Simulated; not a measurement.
## Effective band structure of EuZnGe

How much of the parent's band structure survives the superstructure in EuZnGe? Spin–orbit coupling is left out of the bands unless a step names it.

Method: DFT, LDA+U, plane-wave PAW, default files, scalar-relativistic, in the first sound run; inputs show where later runs differ.

**1. Set-up**

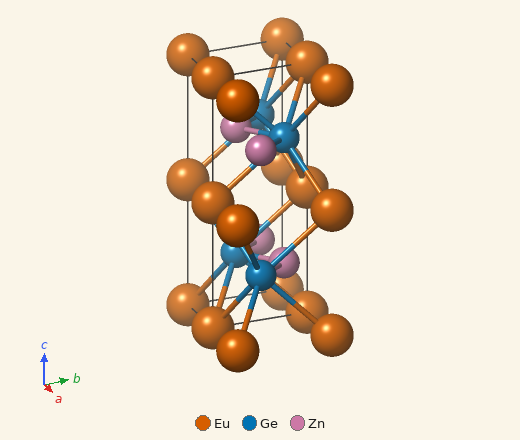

The starting structure, seen slightly off an axis (europium orange, germanium blue, zinc pink). 2×1×1 cells are drawn. Bonds to atoms that aren't drawn are left out. Some periodic images of atoms are drawn too.

**2. Effective bands**

The supercell folds the bands of 2 small cells together. Projecting each state on the small cell's wave vectors undoes that and gives the initial-state part of what angle-resolved photoemission maps, without matrix elements.

File input.yaml:

```yaml
crystal:
  lattice:
    - [4.2801082499, 0.0, 0.0]
    - [-2.140054125, 3.7066824754, 0.0]
    - [0.0, 0.0, 8.66232078]
  atoms:
    - { symbol: Eu, position: [0.0, 0.0, 0.0], spin: 7.0 }
    - { symbol: Eu, position: [0.0, 0.0, 0.5], spin: 7.0 }
    - { symbol: Ge, position: [0.3333333333, 0.6666666667, 0.75] }
    - { symbol: Ge, position: [0.6666666667, 0.3333333333, 0.25] }
    - { symbol: Zn, position: [0.3333333333, 0.6666666667, 0.25] }
    - { symbol: Zn, position: [0.6666666667, 0.3333333333, 0.75] }
magnetization:
  spin_polarized: true
kpoints:
  mp_grid: { grid: [12, 12, 4] }
  band_path:
    path:
      - [[0.0, 0.0, 0.0], [0.5, 0.0, 0.0], [0.333333, 0.333333, 0.0], [0.0, 0.0, 0.0], [0.0, 0.0, 0.5], [0.5, 0.0, 0.5], [0.333333, 0.333333, 0.5], [0.0, 0.0, 0.5]]
      - [[0.5, 0.0, 0.5], [0.5, 0.0, 0.0]]
      - [[0.333333, 0.333333, 0.5], [0.333333, 0.333333, 0.0]]
    npoints: 5
scf:
  occupations: { method: fermi_dirac, width: 0.05 }
  n_extra_bands: 10
hamiltonian:
  xc: lda
  pseudopotentials: { kind: paw }
  hubbard: [{ species: Eu, l: f, u_eff: 6 }]
output:
  forces: true
  stress: true
  dos:
    projected: true
    de: 0.05
    e_range: [-30, 12]
    nscf_kmesh: { grid: [12, 12, 6] }
  fatbands: true
  eigenstates:
    kpoints:
      - [0.0, 0.0, 0.0]
      - [0.05, 0.0, 0.0]
      - [0.1, 0.0, 0.0]
      - [0.15, 0.0, 0.0]
      - [0.2, 0.0, 0.0]
      - [0.25, 0.0, 0.0]
      # [... 29 more points ...]
      - [0.0, 0.0, -0.2]
      - [0.0, 0.0, -0.1]
    e_range: [-9.0, 4.0]
    unfold: { supercell_matrix: [[1, 0, 0], [0, 1, 0], [0, 0, 2]] }
```

On the command line:

```sh
> dft run input.yaml --threads 4 --pin off --max-ram 10240MiB --backend cpu --events-out ev --progress --plain --runs-dir out
```

Numbers of over 12 decimals in the logs are rounded to 6 here.

The log of the run:

```text
Warning: the band count 53 (scf.n_extra_bands) hosts the net moment |M| = 14.0000 μB (N_el = 86) but caps the reachable moment at 2·n_bands − N_el = 20.0000 μB, below the 60 bands that the automatic rule leaves for it — a moment growing past the seed, or the majority channel's smearing tail, pins there with fewer empty majority states than that count leaves; raise or omit scf.n_extra_bands unless the cap is intended
Eu: projections on atomic orbitals take those of the free atom [Kr 4d10] 4f7 5s2 5p6 5d0 6s2, of charge +0.00 (hamiltonian.pseudopotentials.projection_atoms); the dataset's partial waves leave at most 1.0e-3 of an orbital's norm unspanned inside its sphere
Ge: projections on atomic orbitals take those of the free atom [Ar] 3d10 4s2 4p2, of charge +0.00 (hamiltonian.pseudopotentials.projection_atoms); the dataset's partial waves leave at most 1.2e-6 of an orbital's norm unspanned inside its sphere
Zn: projections on atomic orbitals take those of the free atom [Ar] 3d10 4s2, of charge +0.00 (hamiltonian.pseudopotentials.projection_atoms); the dataset's partial waves leave at most 6.8e-7 of an orbital's norm unspanned inside its sphere
scf.n_extra_bands = 10 over 43 filled bands (N_el = 86.0): the run solves 53 bands
Engine: dft, aarch64-unknown-linux-gnu
Pseudopotentials: kind: paw
Pseudopotential: Eu, paw, valence charge 17, recommended cutoff 420 eV (normal), Eu.paw
Pseudopotential: Ge, paw, valence charge 14, recommended cutoff 420 eV (normal), Ge.paw
Pseudopotential: Zn, paw, valence charge 12, recommended cutoff 420 eV (normal), Zn.paw
Functional definition: SPW92
  exchange = slater_x
  correlation = pw_c
Crystal: 6 atoms, lattice volume = 137.428 Å³
Basis set: ecut = 420 eV, 2663 PW (Γ)
Bands: 61, of which v1, the nominal top of the filled ones, is band 43 counted from 1 (42 counted from 0)
Symmetry: 24 space group operations
Space group: P63/mmc (ITA 194), of the structure as read, at distance tolerance 5.2e-5 Å
Magnetic group: BNS 194.263 (UNI 1493), of the structure as read, at distance tolerance 5.2e-5 Å
k-points: 57 of 576
Non-local potential: Eu, projectors of the file, l = 0: 3, l = 1: 2, l = 2: 2, l = 3: 3
Non-local potential: Ge, projectors of the file, l = 0: 2, l = 1: 2, l = 2: 3, l = 3: 1
Non-local potential: Zn, projectors of the file, l = 0: 2, l = 1: 2, l = 2: 3, l = 3: 1
PAW form: soft (Blöchl's): semilocal exchange-correlation on the pseudo side does not see the compensation charge
PAW frozen core: Eu, regenerated for the run's functional, and the local potential with it (the file was generated under x = pbe(κ = 0.804, μ = 0.219515), c = pbe(β = 0.066725))
PAW frozen core: Ge, regenerated for the run's functional, and the local potential with it (the file was generated under x = pbe(κ = 0.804, μ = 0.219515), c = pbe(β = 0.066725))
PAW frozen core: Zn, regenerated for the run's functional, and the local potential with it (the file was generated under x = pbe(κ = 0.804, μ = 0.219515), c = pbe(β = 0.066725))
PAW one-centre angular grid: Eu, 590 points (default); XC on 64 Gauss nodes
PAW one-centre angular grid: Ge, 590 points (default); XC on 64 Gauss nodes
PAW one-centre angular grid: Zn, 590 points (default); XC on 64 Gauss nodes
Initial density: superposition of atomic densities (chi_scale 0.1, normalization cell, long waves kept (reshape's long-wave potential 0.00 eV rms))
Initial wavefunctions: pseudopotential atomic-orbital guess
Functional: x = slater, c = lda
SCF iter   1: F=—  HF=-32055.425177 eV  |F-HF|=—  |Δ(HF+E_count)|=         —  Δρ=4.93e-2 (↑4.93e-2 ↓3.13e-2)  dr2=4.22e0  dr2_m=1.03e0  M=14.067 μB ∫|m|=14.234 μB  β_m=0.30  ethr=3.10e-3  ⟨swp⟩=6.1  Hψ=27150  notcnv=0  defer=171
preconditioner: auto → Kerker (q_TF=auto, 2.523 Å⁻¹)  [metal: Δε(μ)=0.012 eV  Ē_g=15.628 eV  σ=0.050 eV  W_gap=0.06  n_scr=36 (ndim 8)  ℏωp=28.7 eV  f_vac=0.000  D(μ)=1.78/eV (n_scr^D=4)]
spin=Collinear: Kerker preconditioning applied to the charge; magnetization (m = ρ↑ − ρ↓) channel mixes plain (no charge-response kernel on spin).
SCF iter   2: F=—  HF=-32056.970730 eV  |F-HF|=—  |Δ(HF+E_count)|=    1.55e0  Δρ=2.10e-2 (↑2.05e-2 ↓2.10e-2)  dr2=6.53e-1  dr2_m=3.83e-1  M=13.972 μB ∫|m|=14.128 μB  β_m=0.37  ethr=3.10e-3  ⟨swp⟩=3.4  Hψ=14008  notcnv=0
SCF iter   3: F=—  HF=-32057.092456 eV  |F-HF|=—  |Δ(HF+E_count)|=   1.22e-1  Δρ=2.66e-2 (↑2.66e-2 ↓1.25e-2)  dr2=1.31e0  dr2_m=2.31e-1  M=14.102 μB ∫|m|=14.300 μB  β_m=0.44  ethr=7.59e-4  ⟨swp⟩=2.3  Hψ=10196  notcnv=0  defer=1
SCF iter   4: F=—  HF=-32058.104584 eV  |F-HF|=—  |Δ(HF+E_count)|=    1.01e0  Δρ=1.14e-2 (↑1.14e-2 ↓3.21e-3)  dr2=3.34e-1  dr2_m=3.06e-2  M=14.123 μB ∫|m|=14.353 μB  β_m=0.61  ethr=7.59e-4  ⟨swp⟩=4.2  Hψ=20440  notcnv=0  defer=3
SCF iter   5: F=—  HF=-32058.210568 eV  |F-HF|=—  |Δ(HF+E_count)|=   1.06e-1  Δρ=6.98e-3 (↑6.98e-3 ↓3.52e-3)  dr2=1.28e-1  dr2_m=1.04e-2  M=14.116 μB ∫|m|=14.343 μB  β_m=0.54  ethr=3.88e-4  ⟨swp⟩=4.4  Hψ=15966  notcnv=0  defer=6
SCF iter   6: F=—  HF=-32058.192075 eV  |F-HF|=—  |Δ(HF+E_count)|=   1.85e-2  Δρ=3.32e-3 (↑3.32e-3 ↓1.35e-3)  dr2=4.27e-2  dr2_m=2.26e-3  M=14.114 μB ∫|m|=14.334 μB  β_m=0.67  ethr=1.48e-4  ⟨swp⟩=3.5  Hψ=13237  notcnv=0  defer=3
SCF iter   7: F=—  HF=-32058.188113 eV  |F-HF|=—  |Δ(HF+E_count)|=   3.96e-3  Δρ=7.35e-4 (↑7.35e-4 ↓5.37e-4)  dr2=2.13e-3  dr2_m=6.85e-5  M=14.111 μB ∫|m|=14.322 μB  β_m=0.65  ethr=4.96e-5  ⟨swp⟩=4.4  Hψ=17010  notcnv=0  defer=4
SCF iter   8: F=—  HF=-32058.189307 eV  |F-HF|=—  |Δ(HF+E_count)|=   1.19e-3  Δρ=1.87e-3 (↑1.87e-3 ↓2.56e-4)  dr2=4.72e-3  dr2_m=9.55e-4  M=14.109 μB ∫|m|=14.317 μB  β_m=0.65  ethr=2.48e-6  ⟨swp⟩=3.0  Hψ=14624  notcnv=0  defer=3
SCF iter   9: F=—  HF=-32058.189505 eV  |F-HF|=—  |Δ(HF+E_count)|=   1.99e-4  Δρ=7.98e-4 (↑7.98e-4 ↓9.60e-5)  dr2=9.08e-4  dr2_m=1.85e-4  M=14.110 μB ∫|m|=14.320 μB  β_m=0.72  ethr=2.48e-6  ⟨swp⟩=2.7  Hψ=13897  notcnv=0  defer=1
SCF iter  10: F=—  HF=-32058.190063 eV  |F-HF|=—  |Δ(HF+E_count)|=   5.58e-4  Δρ=3.17e-4 (↑3.17e-4 ↓3.83e-5)  dr2=1.54e-4  dr2_m=3.19e-5  M=14.110 μB ∫|m|=14.321 μB  β_m=0.83  ethr=1.06e-6  ⟨swp⟩=2.6  Hψ=13773  notcnv=0
Bands: 53, of which v1, the nominal top of the filled ones, is band 43 counted from 1 (42 counted from 0)
Initial density: handed on by an earlier stage of this run
iter 1 solved again at ethr=2.79e-7 eV; its pass at ethr=1.16e-6 eV (dr2=2.40e-4 eV) is discarded
SCF iter   1: F=—  HF=-32058.190085 eV  |F-HF|=—  |Δ(HF+E_count)|=         —  Δρ=4.19e-4 (↑4.19e-4 ↓3.88e-5)  dr2=2.55e-4  dr2_m=5.52e-5  M=14.110 μB ∫|m|=14.321 μB  ethr=2.79e-7  ⟨swp⟩=1.9  Hψ=52275  notcnv=0
iteration 1: the SCF starts in the orbital order of the open f shells that the search before it chose, by its bands or by converging an SCF in each of two, with that order's moments; no other order was found more than 0.2 meV higher (one found slightly lower counts as degenerate)
preconditioner: auto → Kerker (q_TF=auto, 2.523 Å⁻¹)  [metal: Δε(μ)=0.012 eV  Ē_g=15.719 eV  σ=0.050 eV  W_gap=0.06  n_scr=36 (ndim 8)  ℏωp=28.7 eV  f_vac=0.000  D(μ)=1.21/eV (n_scr^D=2)]
spin=Collinear: Kerker preconditioning applied to the charge; magnetization (m = ρ↑ − ρ↓) channel mixes plain (no charge-response kernel on spin).
SCF iter   2: F=—  HF=-32058.190517 eV  |F-HF|=—  |Δ(HF+E_count)|=   4.32e-4  Δρ=7.46e-4 (↑7.46e-4 ↓1.55e-4)  dr2=1.15e-3  dr2_m=1.28e-4  M=14.112 μB ∫|m|=14.324 μB  β_m=0.30  ethr=2.79e-7  ⟨swp⟩=3.4  Hψ=14128  notcnv=0
SCF iter   3: F=—  HF=-32058.190168 eV  |F-HF|=—  |Δ(HF+E_count)|=   3.48e-4  Δρ=1.90e-4 (↑1.90e-4 ↓1.02e-4)  dr2=2.04e-4  dr2_m=3.33e-6  M=14.111 μB ∫|m|=14.323 μB  β_m=0.34  ethr=2.79e-7  ⟨swp⟩=2.5  Hψ=12058  notcnv=0
SCF iter   4: F=—  HF=-32058.190127 eV  |F-HF|=—  |Δ(HF+E_count)|=   4.09e-5  Δρ=6.90e-5 (↑5.18e-5 ↓6.90e-5)  dr2=5.44e-5  dr2_m=6.58e-7  M=14.111 μB ∫|m|=14.323 μB  β_m=0.67  ethr=2.38e-7  ⟨swp⟩=1.5  Hψ=6894  notcnv=0
SCF iter   5: F=—  HF=-32058.190108 eV  |F-HF|=—  |Δ(HF+E_count)|=   1.90e-5  Δρ=3.44e-5 (↑3.44e-5 ↓2.52e-5)  dr2=3.28e-6  dr2_m=2.02e-7  M=14.111 μB ∫|m|=14.322 μB  β_m=0.81  ethr=6.32e-8  ⟨swp⟩=2.2  Hψ=10447  notcnv=0
SCF iter   6: F=—  HF=-32058.190109 eV  |F-HF|=—  |Δ(HF+E_count)|=   4.63e-7  Δρ=2.53e-5 (↑2.53e-5 ↓2.18e-5)  dr2=2.29e-6  dr2_m=3.74e-8  M=14.111 μB ∫|m|=14.322 μB  β_m=0.72  ethr=3.81e-9  ⟨swp⟩=2.1  Hψ=9250  notcnv=0
SCF iter   7: F=—  HF=-32058.190108 eV  |F-HF|=—  |Δ(HF+E_count)|=   1.18e-6  Δρ=3.64e-6 (↑3.64e-6 ↓3.25e-6)  dr2=1.00e-7  dr2_m=3.00e-9  M=14.111 μB ∫|m|=14.322 μB  β_m=0.86  ethr=2.67e-9  ⟨swp⟩=2.0  Hψ=8983  notcnv=0
SCF iter   8: F=-32058.190108 eV  HF=-32058.190108 eV  |F-HF|=1.85e-8  |Δ(HF+E_count)|=   7.04e-9  Δρ=2.75e-6 (↑2.75e-6 ↓1.36e-6)  dr2=2.80e-8  dr2_m=2.07e-9  M=14.111 μB ∫|m|=14.322 μB  ethr=1.16e-10  ⟨swp⟩=8.8  Hψ=27066  notcnv=0
SCF 1 converged in 8 iterations: F = -32058.190108 eV  dr2 = 2.80e-8
  greatest PAW one-centre occupation: 1.000 electrons in one spin orbital (limit 2), on the Eu atom at site 1 (counted from 0), in its partial waves of l = 0
NSCF: frozen V_eff on 48 k-points
NSCF: frozen V_eff on 76 k-points
[...]
SCF converged after 18 iterations (10 of them in the search for the orbital order of the open f shells)
Magnetization: 14.1107 μB (50.0553 up, 35.9447 down)
Absolute magnetization: 14.3237 μB (∫|ρ↑−ρ↓|, with the PAW one-centre terms)
Spin contamination: 0.0332 ħ² per cell (⟨S²⟩ above its minimum at these occupations)
Per-site moments (μB) at R_I (Å): [(6.913779, 1.355374), (6.913779, 1.355374), (-0.031727, 1.019338), (-0.031727, 1.019338), (-8.464495320019666e-5, 1.019338), (-8.464495320049356e-5, 1.019338)]
Free energy (F): -32058.190108 eV
Harris-Foulkes:  -32058.190108 eV  (|F-HF|=1.85e-8)
Internal energy: -32058.179783 eV  (E = F + TS)
E sigma→0 (E₀):  -32058.184946 eV
Entropy (-TS):   -0.010324 eV (-1.721 meV/atom)
Fermi energy:    10.286976 eV
--- Per-component energies (eV) ---
  E_band       = -194.696649
  E_kinetic    = 1191.530234
  E_local      = -11805.117908  (includes V_loc(G=0)·N_el)
  E_nonlocal   = 3037.959430
  E_hartree    = 4973.102614
  E_xc         = -774.375271
  E_vxc        = -644.085675  (∫ρ·V_xc dr)
  E_hubbard    = 0.284375  (on-site DFT+U / exact-exchange correction)
  E_vhub       = -41.270404  (the Hubbard potential's part of the band-sum identity)
  E_paw        = -19770.953290  (= ΣΔE_a)
  E_vpaw       = -1879.917697  (= ΣTr[D̂ρ^β])
  E_aug_tail   = -0.000017  (compensation charges beyond the density's cutoff)
  E_ewald      = -8919.810663
  E_core_change = 9.200712  (= ΣΔE_core)
  E_smearing   = -0.010324  (= −TS)
  E_closure    = 0.000000  (closes the sum)
  Σ components = -32058.190108   (vs F -32058.190108, Δ=0.00e0)
--- Forces (eV/Å), atoms counted from 1 ---
  atom   1  Eu     0.00000000     0.00000000     0.00000000
  atom   2  Eu     0.00000000     0.00000000    -0.00000000
  atom   3  Ge     0.00000000    -0.00000000     0.00000000
  atom   4  Ge    -0.00000000     0.00000000    -0.00000000
  atom   5  Zn     0.00000000    -0.00000000     0.00000000
  atom   6  Zn    -0.00000000     0.00000000    -0.00000000
  max |Σ_I F_I| component: 1.30e-16 eV/Å
--- Stress (GPa, compression-positive) ---
       -2.695401       0.000000       0.000000
       -0.000000      -2.695401       0.000000
        0.000000       0.000000      -2.676192
  P = ⅓ Tr σ = -2.6890 GPa (-26.890 kbar)
--- Band table (eV; the first three rows and the last of 114) ---
  k-point 0 ↑: bands = [... 39 lower, 8.4231, 8.4231, 8.4632, 8.4632, 8.4778, 8.4786, 9.8253, 9.8253, ... 6 higher]
  k-point 1 ↑: bands = [... 39 lower, 8.3881, 8.3934, 8.4490, 8.4490, 8.4779, 8.4785, 9.2265, 9.9729, ... 6 higher]
  k-point 2 ↑: bands = [... 39 lower, 8.4167, 8.4167, 8.4167, 8.4782, 8.4782, 8.5395, 8.5395, 10.3708, ... 6 higher]
  k-point 56 ↓: bands = [... 39 lower, 14.8213, 14.8576, 14.8576, 15.2966, 15.2966, 15.9343, 15.9343, 16.1337, ... 6 higher]
Occupation matrices written to <dir>
```

Run time: 87 s. Hardware: 4 threads of Arm Neoverse V2, shared host; peak memory 1.2 GiB; 5.1 min of CPU time.

Numbers from this step:

| Item | Value |
| --- | --- |
| free energy | -32058.1901 eV |
| energy at zero smearing | -32058.1849 eV |
| smearing term TS | 0.01032 eV |
| Fermi energy | 10.29 eV |
| magnetization | 14.11 μB |
| absolute magnetization | 14.32 μB |
| site moments | 6.914, 6.914, -0.03173, -0.03173, -8.46e-5, -8.46e-5 μB |
| symmetry operations | 24 |
| pressure | -2.689 GPa |
| zero of energy | Fermi level |
| share of occupied states in no projected shell | 0.0046 of the occupied states in the window |
| DOS at the Fermi level | 1.096 states/eV/cell |

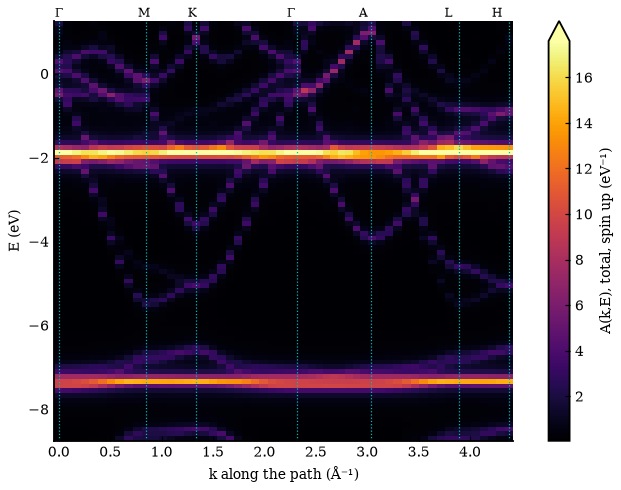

A(k,E), total, spin up over k along the path and E. Zero: Fermi level.

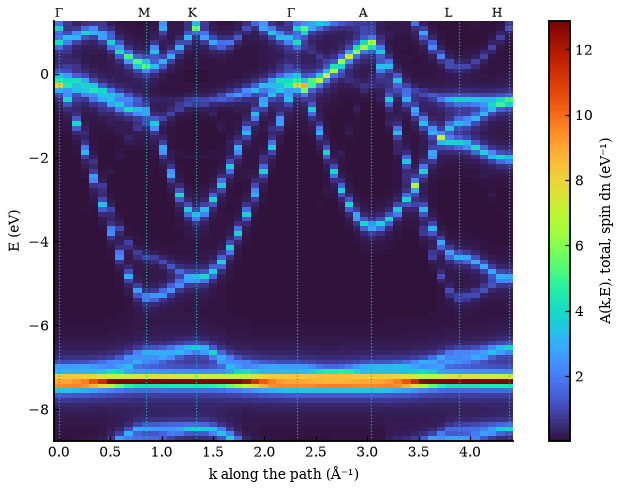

A(k,E), total, spin dn over k along the path and E. Zero: Fermi level.

The electronic bands at the labelled points (eV, zero at the Fermi level; # counts the bands kept):

```tsv
point	up #30	up #31	up #33	up #34	down #15	down #16	down #17	down #18
Γ	0.06	0.30	1.01	1.30	-0.29	-0.11	0.71	0.71
M	-1.43	-0.84	-0.20	-0.13	-1.65	-1.17	-0.91	-0.64
K	-1.81	-0.90	0.82	0.82	-3.38	-2.02	-0.67	-0.67
Γ	0.06	0.30	1.01	1.30	-0.29	-0.11	0.71	0.71
A	0.09	0.09	1.34	1.34	0.10	0.10	0.10	0.10
L	-1.13	-0.83	0.06	0.06	-1.31	-1.31	-0.66	-0.66
H	-1.81	-0.69	0.27	0.27	-2.77	-2.77	-0.54	-0.54
A	0.09	0.09	1.34	1.34	0.10	0.10	0.10	0.10
jump to L	-1.13	-0.83	0.06	0.06	-1.31	-1.31	-0.66	-0.66
M	-1.43	-0.84	-0.20	-0.13	-1.65	-1.17	-0.91	-0.64
jump to H	-1.81	-0.69	0.27	0.27	-2.77	-2.77	-0.54	-0.54
K	-1.81	-0.90	0.82	0.82	-3.38	-2.02	-0.67	-0.67
```

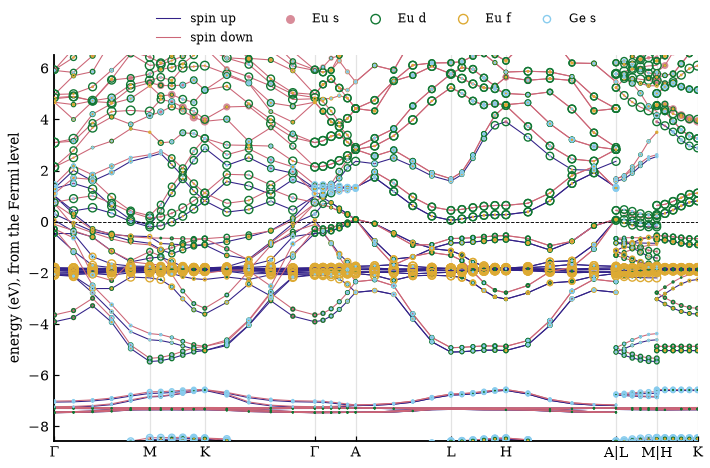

Electronic bands along the path; the two colours are the two spins; dots are coloured as in the legend, and their area grows with the weight.

Peaks of A(k,E) at the labelled points: for each region the eleven nearest the zero at most, each over 6 % of that point's highest, and the highest may be left out; weight and spread sum the levels within three half widths or 0.3 eV, so near peaks share levels. Peaks of the spectral function, the first 40 of 54 rows:

```tsv
point	weight on	E (eV)	A (1/eV)	weight near the peak	rms spread of levels (eV)
Γ	total	-7.28	21.95	9.919	0.125
Γ	total	-2.06	10.88	6.994	0.096
Γ	total	-1.88	17.95	6.994	0.096
Γ	total	-0.46	9.345	3.794	0.087
Γ	total	-0.3	9.787	4.727	0.131
Γ	total	-0.12	6.346	3.772	0.143
Γ	total	0.04	5.581	2.827	0.166
Γ	total	0.3	4.721	1.893	0.121
Γ	total	0.74	4.571	1.142	0.084
Γ	total	1.1	4.887	2.207	0.108
M	total	-6.84	5.752	2.163	0.082
M	total	-6.7	5.623	2.163	0.082
M	total	-5.46	3.794	1.41	0.063
M	total	-5.36	3.806	1.41	0.063
M	total	-2.18	5.599	3.999	0.116
M	total	-1.84	16.28	6.035	0.066
M	total	-0.9	4.618	1.288	0.117
M	total	-0.58	4.744	1.08	0.052
M	total	-0.16	6.56	1.797	0.036
M	total	0.2	5.899	1.752	0.043
K	total	-7.32	29.46	8.003	0.025
K	total	-6.58	7.839	1.931	0.015
K	total	-5.04	5.022	2.087	0.081
K	total	-4.88	5.123	2.087	0.081
K	total	-3.62	4.465	1.981	0.114
K	total	-3.4	4.448	1.981	0.114
K	total	-1.88	23.17	6.994	0.04
K	total	0.82	7.516	3.454	0.152
K	total	1.12	7.191	1.682	0
A	total	-7.28	21.7	10.08	0.132
A	total	-3.92	4.305	1.98	0.134
A	total	-3.64	4.313	1.98	0.134
A	total	-2.02	14.15	7.006	0.1
A	total	-1.82	14.9	7.006	0.1
A	total	0.7	8.432	1.985	0.009
A	total	1	8.488	4.026	0.163
L	total	-7.32	29.69	8.001	0.023
L	total	-6.84	5.71	1.837	0.081
L	total	-4.62	3.512	1.557	0.121
L	total	-4.38	3.492	1.557	0.121
```

The DOS has structure finer than the step of the table below, so its rows give means over 2 eV, whole bins alone (the curve runs from -25.3 to 0.925 eV). Peaks (eV: height): total -23.8: 200, -19.1: 34.4, -7.3: 88.8, -1.9: 74.9; Zn 3d -7.3: 87.9; Eu 4f -1.9: 72.1; Ge 4p -7.4: 1.16, -4.8: 1.03, -2.0: 2.36, -0.8: 4.13; Eu 5d -8.7: 1.10, -4.9: 0.535, -0.8: 1.81, 0.6: 2.65.

* holds the states left over by the projection beside any projected weight of its own, shared among the starred shells. The DOS by E, zero at the Fermi level; means over each step; 7 of 12 lines; values in states/eV/cell:

```tsv
E (eV)	total	Zn 3d	Eu 4f	Ge 4p	Eu 5d	Ge 4s	Zn 4s
-24	10.00	0.00118	1.3e-4	9.5e-5	0.00200	6.8e-5	0.00119
-22	0	0	0	0	0	0	0
-20	2.76	0.00112	1.8e-4	0.0255	0.00970	0.00429	0.00650
-18	0.761	3.8e-4	0	0.0106	0.00379	0.00363	0.00481
-16	2.48	0.00183	1.3e-4	0.0286	0.0111	0.00448	0.00550
-14	0	0	0	0	0	0	0
-12	0	0	0	0	0	0	0
-10	0.482	0.0504	7.5e-4	0.00630	0.0257	0.229	0.0834
-8	10.2	8.83	0.00815	0.115	0.225	0.798	0.122
-6	1.48	0.942	0.00289	0.0806	0.112	0.203	0.0931
-4	1.58	0.0425	0.0446	0.613	0.272	0.132	0.364
-2	9.44	0.0405	6.84	1.55	0.520	0.0783	0.0904
```

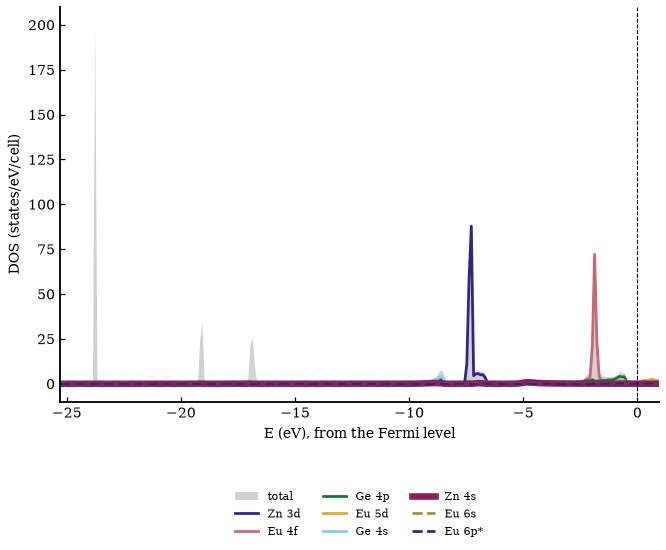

DOS, plotted against E.

(Continued in part 2 of 3.)

[Logs are printed without paths, hosts, clocks, repeated set-up lines and the standing remarks that a program may print on its own settings, such as how far it seeks lower states.]

[Hosts, paths, dates, database ids (printed as entryN), source tags and the programs' standing remarks are cut or masked in the printed files.]

[Maps of the electrostatic potential energy from the program leave out the sawtooth potential of an applied field or a dipole correction, so their vacuum need not be flat; work functions include it.]
